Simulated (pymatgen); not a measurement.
# Two forms of PNO told apart by their powder lines

PNO is shown here in two structures: monoclinic Cc with a = 6.556 Å, b = 6.572 Å, c = 4.620 Å and β = 131.0°, and trigonal P3₂ with a = 4.784 Å and c = 5.281 Å; both cells were computed by DFT. Both are simulations from the crystal structure: X-rays of 0.7 Å, from 2° to 20°, kinematic theory, B factors of 1.4 to 2.2 Å². Lines under 0.5 % of the strongest are left out.

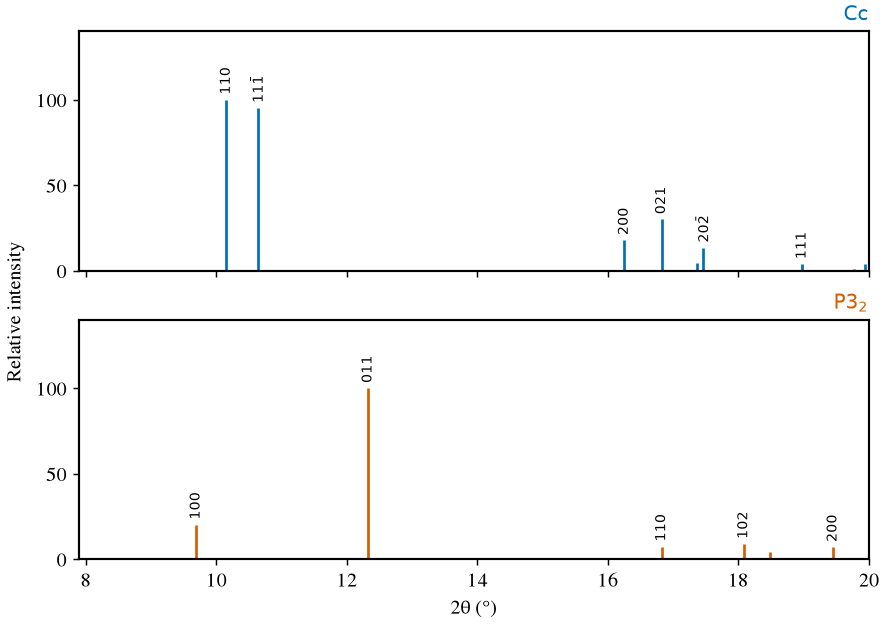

A line at 10.64° (95 %) points to Cc: P3₂ has none within 0.6° of it. A line at 12.33° (100 %) points to P3₂: Cc has none within 0.6° of it. The Cc form takes 12.5 Å³ an atom, the P3₂ form 11.6 Å³. The simulation doesn't tell which of the two is stable.

Measured cost of the runs behind these results (pymatgen, X-ray powder pattern, PNO): 2 runs, 1.2 s each, on 1 thread of Arm Neoverse V2, shared host.
